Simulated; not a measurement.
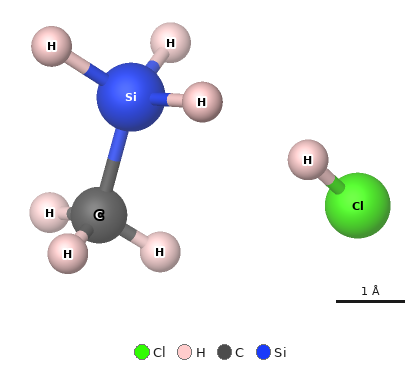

**Figure 1.** The starting structure (ball-and-stick view, seen at a tilt).

## CH₇ClSi: geometry relaxation (part 1 of 2)

- system: CH₇ClSi, SMILES Cl.C[SiH3]
- method: RKS PBE0-D4/def2-TZVP

## Log
```
Functional definition: PBE0
  name "PBE0"
  cite "Adamo & Barone, J. Chem. Phys. 110, 6158 (1999) doi:10.1063/1.478522"
  cite "Perdew, Burke & Ernzerhof, Phys. Rev. Lett. 77, 3865 (1996) doi:10.1103/PhysRevLett.77.3865"
  parent pbe
  parameter a = 0.25
  parameter kappa = 0.804
  parameter beta = 0.06672455060314922
  exchange = (1 - a)*pbe_x(kappa = kappa, mu = beta*pi^2/3) + a*exact_x
  correlation = pbe_c(beta = beta)
1024 factors; their error is unknown
mean field evaluation 1: about -21538.8221 eV, gradient 4.6e1 eV
mean field evaluation 2: about -21536.9351 eV, gradient 5.0e1 eV
mean field evaluation 4: about -21543.5932 eV, gradient 1.0e0 eV
mean field evaluation 8: about -21543.6595 eV, gradient 2.3e-1 eV
mean field -21543.65961323 eV, -791.7148879691 hartree, gradient 6.8e-5 eV, S^2 0.000000; 0 other end points of the search recorded, 0 dependent functions left out
the calculation of the forces begins
reference -21543.65964531 eV, -791.7148891480 hartree; 22, 22 occupied and 125, 125 virtual orbitals, 1024 factors
relax step   1: F+E_penalty+E_count = -21543.79707287 eV  Δ(F+E_penalty+E_count) = +0.000e0 eV  max|allowed force component| = 5.031e-1 eV/Å  Δτ_max = 0.0000 Å  (24 SCF iters, accepted)
these checks for a lower state are left out or cut short: starts, cluster_reference, orbital_swaps, neighbouring_geometries, increment
1024 factors; their error is unknown
mean field evaluation 16: about -21543.5252 eV, gradient 5.2e0 eV
mean field -21543.68923056 eV, -791.7159763862 hartree, gradient 1.3e-5 eV, S^2 0.000000; 0 other end points of the search recorded, 0 dependent functions left out
[... from here on the field's lines of each further geometry are left out, up to the last ...]
relax step   2: F+E_penalty+E_count = -21543.82123273 eV  Δ(F+E_penalty+E_count) = -2.416e-2 eV  max|allowed force component| = 5.359e-1 eV/Å  Δτ_max = 0.1963 Å  (28 SCF iters, accepted)
relax step   3: F+E_penalty+E_count = -21543.83260603 eV  Δ(F+E_penalty+E_count) = -1.137e-2 eV  max|allowed force component| = 2.855e-1 eV/Å  Δτ_max = 0.0819 Å  (28 SCF iters, accepted)
relax step   4: F+E_penalty+E_count = -21543.81699241 eV  Δ(F+E_penalty+E_count) = +1.561e-2 eV  max|allowed force component| = 7.745e-1 eV/Å  Δτ_max = 0.1546 Å  (28 SCF iters, rejected (line search))
relax step   5: F+E_penalty+E_count = -21543.83529189 eV  Δ(F+E_penalty+E_count) = -2.686e-3 eV  max|allowed force component| = 1.530e-1 eV/Å  Δτ_max = 0.0554 Å  (27 SCF iters, accepted)
relax step   6: F+E_penalty+E_count = -21543.83641518 eV  Δ(F+E_penalty+E_count) = -1.123e-3 eV  max|allowed force component| = 1.997e-2 eV/Å  Δτ_max = 0.0314 Å  (28 SCF iters, accepted)
relax step   7: F+E_penalty+E_count = -21543.83684551 eV  Δ(F+E_penalty+E_count) = -4.303e-4 eV  max|allowed force component| = 1.715e-2 eV/Å  Δτ_max = 0.0301 Å  (27 SCF iters, accepted)
relax step   8: F+E_penalty+E_count = -21543.83675207 eV  Δ(F+E_penalty+E_count) = +9.345e-5 eV  max|allowed force component| = 1.097e-1 eV/Å  Δτ_max = 0.0825 Å  (26 SCF iters, rejected (line search))
relax step   9: F+E_penalty+E_count = -21543.83708602 eV  Δ(F+E_penalty+E_count) = -2.405e-4 eV  max|allowed force component| = 4.313e-2 eV/Å  Δτ_max = 0.0402 Å  (27 SCF iters, accepted)
relax step  10: F+E_penalty+E_count = -21543.83527604 eV  Δ(F+E_penalty+E_count) = +1.810e-3 eV  max|allowed force component| = 2.049e-1 eV/Å  Δτ_max = 0.0961 Å  (27 SCF iters, rejected (line search))
relax step  11: F+E_penalty+E_count = -21543.83287756 eV  Δ(F+E_penalty+E_count) = +4.208e-3 eV  max|allowed force component| = 2.057e-1 eV/Å  Δτ_max = 0.0480 Å  (28 SCF iters, rejected (line search))
relax step  12: F+E_penalty+E_count = -21543.83738947 eV  Δ(F+E_penalty+E_count) = -3.034e-4 eV  max|allowed force component| = 2.856e-3 eV/Å  Δτ_max = 0.0204 Å  (28 SCF iters, accepted)
relax step  13: F+E_penalty+E_count = -21543.83772490 eV  Δ(F+E_penalty+E_count) = -3.354e-4 eV  max|allowed force component| = 1.893e-2 eV/Å  Δτ_max = 0.0489 Å  (27 SCF iters, accepted)
relax step  14: F+E_penalty+E_count = -21543.83785609 eV  Δ(F+E_penalty+E_count) = -1.312e-4 eV  max|allowed force component| = 5.628e-2 eV/Å  Δτ_max = 0.0670 Å  (28 SCF iters, accepted)
relax step  15: F+E_penalty+E_count = -21543.83799879 eV  Δ(F+E_penalty+E_count) = -1.427e-4 eV  max|allowed force component| = 4.101e-2 eV/Å  Δτ_max = 0.0152 Å  (28 SCF iters, accepted)
relax step  16: F+E_penalty+E_count = -21543.83820486 eV  Δ(F+E_penalty+E_count) = -2.061e-4 eV  max|allowed force component| = 2.549e-3 eV/Å  Δτ_max = 0.0160 Å  (28 SCF iters, accepted)
relax step  17: F+E_penalty+E_count = -21543.83838786 eV  Δ(F+E_penalty+E_count) = -1.830e-4 eV  max|allowed force component| = 1.301e-2 eV/Å  Δτ_max = 0.0508 Å  (27 SCF iters, accepted)
relax step  18: F+E_penalty+E_count = -21543.83714633 eV  Δ(F+E_penalty+E_count) = +1.242e-3 eV  max|allowed force component| = 1.458e-1 eV/Å  Δτ_max = 0.1651 Å  (27 SCF iters, rejected (line search))
relax step  19: F+E_penalty+E_count = -21543.83849050 eV  Δ(F+E_penalty+E_count) = -1.026e-4 eV  max|allowed force component| = 4.322e-2 eV/Å  Δτ_max = 0.0819 Å  (27 SCF iters, accepted)
relax step  20: F+E_penalty+E_count = -21543.83860793 eV  Δ(F+E_penalty+E_count) = -1.174e-4 eV  max|allowed force component| = 1.731e-2 eV/Å  Δτ_max = 0.0083 Å  (29 SCF iters, accepted)
relax step  21: F+E_penalty+E_count = -21543.83868209 eV  Δ(F+E_penalty+E_count) = -7.416e-5 eV  max|allowed force component| = 6.515e-3 eV/Å  Δτ_max = 0.0221 Å  (27 SCF iters, accepted)
relax step  22: F+E_penalty+E_count = -21543.83875797 eV  Δ(F+E_penalty+E_count) = -7.589e-5 eV  max|allowed force component| = 3.320e-2 eV/Å  Δτ_max = 0.0662 Å  (28 SCF iters, accepted)
relax step  23: F+E_penalty+E_count = -21543.83883254 eV  Δ(F+E_penalty+E_count) = -7.456e-5 eV  max|allowed force component| = 2.559e-2 eV/Å  Δτ_max = 0.0286 Å  (27 SCF iters, accepted)
relax step  24: F+E_penalty+E_count = -21543.83889879 eV  Δ(F+E_penalty+E_count) = -6.625e-5 eV  max|allowed force component| = 1.289e-2 eV/Å  Δτ_max = 0.0428 Å  (26 SCF iters, accepted)
relax step  25: F+E_penalty+E_count = -21543.83894521 eV  Δ(F+E_penalty+E_count) = -4.642e-5 eV  max|allowed force component| = 1.504e-2 eV/Å  Δτ_max = 0.0320 Å  (26 SCF iters, accepted)
relax step  26: F+E_penalty+E_count = -21543.83898394 eV  Δ(F+E_penalty+E_count) = -3.874e-5 eV  max|allowed force component| = 2.685e-2 eV/Å  Δτ_max = 0.0492 Å  (27 SCF iters, accepted)
relax step  27: F+E_penalty+E_count = -21543.83900867 eV  Δ(F+E_penalty+E_count) = -2.472e-5 eV  max|allowed force component| = 2.063e-2 eV/Å  Δτ_max = 0.0060 Å  (21 SCF iters, accepted)
relax step  28: F+E_penalty+E_count = -21543.83904827 eV  Δ(F+E_penalty+E_count) = -3.960e-5 eV  max|allowed force component| = 1.005e-2 eV/Å  Δτ_max = 0.0127 Å  (28 SCF iters, accepted)
relax step  29: F+E_penalty+E_count = -21543.83907045 eV  Δ(F+E_penalty+E_count) = -2.218e-5 eV  max|allowed force component| = 1.058e-2 eV/Å  Δτ_max = 0.0233 Å  (28 SCF iters, accepted)
relax step  30: F+E_penalty+E_count = -21543.83908768 eV  Δ(F+E_penalty+E_count) = -1.723e-5 eV  max|allowed force component| = 2.116e-2 eV/Å  Δτ_max = 0.0390 Å  (26 SCF iters, accepted)
relax step  31: F+E_penalty+E_count = -21543.83912408 eV  Δ(F+E_penalty+E_count) = -3.641e-5 eV  max|allowed force component| = 1.521e-2 eV/Å  Δτ_max = 0.0077 Å  (28 SCF iters, accepted)
relax step  32: F+E_penalty+E_count = -21543.83915237 eV  Δ(F+E_penalty+E_count) = -2.829e-5 eV  max|allowed force component| = 8.862e-3 eV/Å  Δτ_max = 0.0141 Å  (28 SCF iters, accepted)
relax step  33: F+E_penalty+E_count = -21543.83920201 eV  Δ(F+E_penalty+E_count) = -4.964e-5 eV  max|allowed force component| = 1.786e-2 eV/Å  Δτ_max = 0.0496 Å  (27 SCF iters, accepted)
relax step  34: F+E_penalty+E_count = -21543.83922181 eV  Δ(F+E_penalty+E_count) = -1.980e-5 eV  max|allowed force component| = 3.012e-2 eV/Å  Δτ_max = 0.0289 Å  (27 SCF iters, accepted)
relax step  35: F+E_penalty+E_count = -21543.83923933 eV  Δ(F+E_penalty+E_count) = -1.752e-5 eV  max|allowed force component| = 2.805e-2 eV/Å  Δτ_max = 0.0096 Å  (28 SCF iters, accepted)
relax step  36: F+E_penalty+E_count = -21543.83926727 eV  Δ(F+E_penalty+E_count) = -2.794e-5 eV  max|allowed force component| = 2.320e-2 eV/Å  Δτ_max = 0.0177 Å  (28 SCF iters, accepted)
relax step  37: F+E_penalty+E_count = -21543.83927956 eV  Δ(F+E_penalty+E_count) = -1.229e-5 eV  max|allowed force component| = 2.705e-2 eV/Å  Δτ_max = 0.0549 Å  (27 SCF iters, accepted)
relax step  38: F+E_penalty+E_count = -21543.83929727 eV  Δ(F+E_penalty+E_count) = -1.771e-5 eV  max|allowed force component| = 2.824e-2 eV/Å  Δτ_max = 0.0222 Å  (27 SCF iters, accepted)
relax step  39: F+E_penalty+E_count = -21543.83933084 eV  Δ(F+E_penalty+E_count) = -3.357e-5 eV  max|allowed force component| = 2.354e-2 eV/Å  Δτ_max = 0.0103 Å  (28 SCF iters, accepted)
relax step  40: F+E_penalty+E_count = -21543.83933936 eV  Δ(F+E_penalty+E_count) = -8.529e-6 eV  max|allowed force component| = 2.214e-2 eV/Å  Δτ_max = 0.0035 Å  (22 SCF iters, accepted)
relax step  41: F+E_penalty+E_count = -21543.83935103 eV  Δ(F+E_penalty+E_count) = -1.166e-5 eV  max|allowed force component| = 2.003e-2 eV/Å  Δτ_max = 0.0083 Å  (28 SCF iters, accepted)
relax step  42: F+E_penalty+E_count = -21543.83936268 eV  Δ(F+E_penalty+E_count) = -1.165e-5 eV  max|allowed force component| = 1.754e-2 eV/Å  Δτ_max = 0.0158 Å  (28 SCF iters, accepted)
relax step  43: F+E_penalty+E_count = -21543.83937467 eV  Δ(F+E_penalty+E_count) = -1.199e-5 eV  max|allowed force component| = 1.234e-2 eV/Å  Δτ_max = 0.0162 Å  (28 SCF iters, accepted)
relax step  44: F+E_penalty+E_count = -21543.83937794 eV  Δ(F+E_penalty+E_count) = -3.274e-6 eV  max|allowed force component| = 1.317e-2 eV/Å  Δτ_max = 0.0023 Å  (22 SCF iters, accepted)
relax step  45: F+E_penalty+E_count = -21543.83938562 eV  Δ(F+E_penalty+E_count) = -7.675e-6 eV  max|allowed force component| = 4.902e-4 eV/Å  Δτ_max = 0.0022 Å  (19 SCF iters, accepted)
the calculation of the forces begins
reference -21543.70805093 eV, -791.7166680217 hartree; 22, 22 occupied and 125, 125 virtual orbitals, 1024 factors
relax step  46: F+E_penalty+E_count = -21543.83939178 eV  Δ(F+E_penalty+E_count) = -6.161e-6 eV  max|allowed force component| = 4.833e-3 eV/Å  Δτ_max = 0.0248 Å  (27 SCF iters, accepted)
```

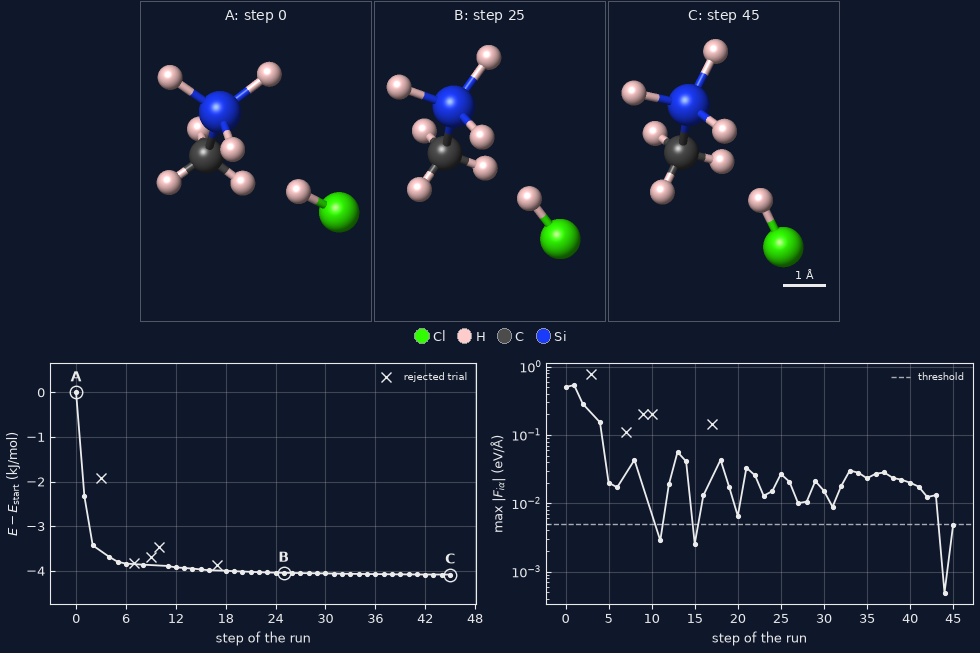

**Figure 2.** Frames of the relaxation (ball-and-stick view, seen at a tilt) above the curves, on which the letters mark them (the first geometry is step 0 here and step 1 in the log).

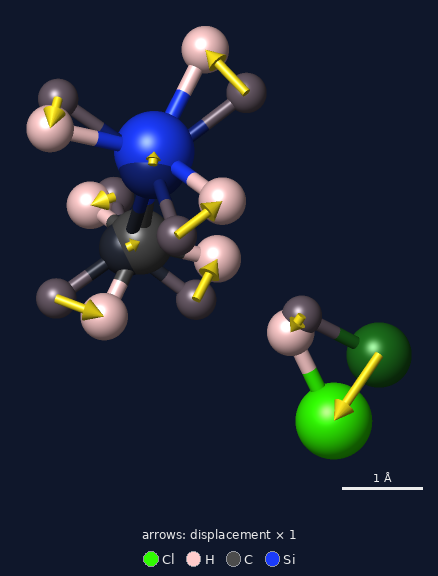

**Figure 3.** Start (faint) and end (solid) with the displacements as yellow arrows, at true length (ball-and-stick view, seen at a tilt). The two geometries are laid on each other by the best rigid fit. Cl1 moves most after the best rigid fit: 1.06 Å. By element the largest moves are Cl 1.06 Å, H 0.79 Å, C 0.19 Å, Si 0.18 Å. Distances before and after: Si4–H8 1.516 → 1.496 Å, C3–Si4 1.886 → 1.867 Å, Cl1–H2 1.304 → 1.286 Å, Si4–H10 1.503 → 1.486 Å. Over 45 geometry steps the energy falls by 4.08 kJ/mol. The largest force component goes from 0.5 to 0.0048 eV/Å. The line search rejected the trial steps at points 3, 7, 9, 10, 17 (counted from 0) and went back. (Atoms are counted from 1 in the order of the input.)

```
1024 factors; their error is unknown
mean field -21543.70801826 eV, -791.7166668211 hartree, gradient 2.6e-5 eV, S^2 0.000000; 1 other end points of the search recorded, 0 dependent functions left out
the calculation of the forces begins
reference -21543.70805093 eV, -791.7166680217 hartree; 22, 22 occupied and 125, 125 virtual orbitals, 1024 factors
Total energy: -21543.83942445 eV, -791.7214959096 hartree
Atom 0 at     0.767549    -0.958772    -2.963248 Å, force    -0.000558     0.004293     0.003232 eV/Å
Atom 1 at     0.454003     0.020145    -2.190555 Å, force     0.000082    -0.004039    -0.003058 eV/Å
Atom 2 at     0.034437    -0.840234     0.811399 Å, force     0.000821    -0.003886     0.000828 eV/Å
Atom 3 at    -0.322762     0.966909     0.510160 Å, force    -0.001003     0.001820    -0.000423 eV/Å
Atom 4 at    -0.587838    -1.473190     0.175085 Å, force     0.002973     0.002837     0.002522 eV/Å
Atom 5 at    -0.166939    -1.099859     1.853251 Å, force     0.000926     0.000796    -0.004284 eV/Å
Atom 6 at     1.080067    -1.072478     0.597823 Å, force    -0.004833     0.000776     0.001289 eV/Å
Atom 7 at    -0.042893     1.323814    -0.915917 Å, force    -0.000241    -0.000493     0.002323 eV/Å
Atom 8 at     0.534018     1.841266     1.353057 Å, force    -0.001647    -0.001608    -0.001922 eV/Å
Atom 9 at    -1.749641     1.292499     0.769044 Å, force     0.003479    -0.000495    -0.000507 eV/Å
Dipole moment:    -0.058687     0.042187     0.302619 e Å
```

## Trajectory as extended XYZ (Å, eV, eV/Å), 22 of the 46 frames kept, from step=1 to step=46
```
10
Properties=species:S:1:pos:R:3:forces:R:3 step=1 energy=-21543.79707
Cl   -0.2523   -0.8248   -2.8840    0.2197   0.3952   0.1983
H     0.2704    0.1827   -2.2419   -0.2227  -0.4125  -0.2597
C     0.1832   -0.8667    0.9111    0.0290  -0.1634   0.0293
Si   -0.1781    0.9172    0.4188    0.0208   0.0042   0.0431
H     0.0228   -1.5350    0.0413    0.0704   0.2991   0.4522
H    -0.4866   -1.1911    1.7327    0.3234   0.1567  -0.3975
H     1.2318   -0.9793    1.2521   -0.5031   0.0583  -0.1664
H     0.6916    1.3144   -0.7582   -0.1756  -0.0765   0.2477
H     0.1263    1.8830    1.5322   -0.0585  -0.2138  -0.2349
H    -1.6091    1.0995   -0.0041    0.2966  -0.0473   0.0879
10
Properties=species:S:1:pos:R:3:forces:R:3 step=3 energy=-21543.83261
Cl   -0.1595   -0.7777   -3.1265   -0.1114  -0.2748  -0.2268
H     0.2265    0.1310   -2.3235    0.1209   0.2855   0.2324
C     0.1737   -0.8525    0.9571    0.0136   0.0155  -0.0011
Si   -0.1788    0.9116    0.4523   -0.0046  -0.0253  -0.0235
H    -0.0348   -1.5337    0.1285   -0.0004   0.0031   0.0174
H    -0.4469   -1.1473    1.8070    0.0106   0.0162  -0.0222
H     1.2216   -0.9712    1.2429   -0.0190  -0.0042  -0.0058
H     0.6585    1.2801   -0.7354   -0.0282  -0.0112   0.0419
H     0.1421    1.8747    1.5395    0.0063  -0.0120  -0.0216
H    -1.6023    1.0851    0.0581    0.0123   0.0072   0.0093
10
Properties=species:S:1:pos:R:3:forces:R:3 step=5 energy=-21543.83529
Cl   -0.1361   -0.8063   -3.0852   -0.0545  -0.1499  -0.1135
H     0.2208    0.1680   -2.3387    0.0623   0.1530   0.1164
C     0.1726   -0.8539    0.9513   -0.0213  -0.0025  -0.0133
Si   -0.1838    0.9082    0.4492    0.0415   0.0086   0.0099
H    -0.0485   -1.5346    0.1261    0.0000  -0.0099   0.0099
H    -0.4417   -1.1426    1.8072    0.0057  -0.0030  -0.0029
H     1.2223   -0.9784    1.2263   -0.0086   0.0105  -0.0024
H     0.6527    1.2808   -0.7350   -0.0217  -0.0015  -0.0038
H     0.1495    1.8676    1.5349   -0.0055   0.0011  -0.0025
H    -1.6078    1.0914    0.0642    0.0021  -0.0064   0.0023
10
Properties=species:S:1:pos:R:3:forces:R:3 step=7 energy=-21543.83685
Cl   -0.0990   -0.8149   -3.0737    0.0001  -0.0087  -0.0091
H     0.2560    0.1577   -2.3129    0.0033   0.0070   0.0066
C     0.1650   -0.8531    0.9392   -0.0033   0.0015  -0.0005
Si   -0.1930    0.9120    0.4497    0.0028  -0.0057   0.0172
H    -0.0773   -1.5349    0.1213   -0.0017  -0.0035  -0.0035
H    -0.4296   -1.1390    1.8096   -0.0011   0.0013   0.0032
H     1.2198   -0.9809    1.1910    0.0020   0.0011  -0.0025
H     0.6086    1.2844   -0.7575    0.0011   0.0046  -0.0068
H     0.1753    1.8665    1.5284   -0.0001   0.0009  -0.0053
H    -1.6258    1.1023    0.1050   -0.0032   0.0015   0.0007
```

The PBE0-D4/def2-TZVP relaxation behind this (10 atoms in its input) took 57 s of wall time on 4 threads of Arm Neoverse V2. Launch command: `dft run in.yaml --threads 4 --pin off --events-out ev --progress --plain --max-ram 9574MiB`. The host was shared with other jobs. The program was a development build.
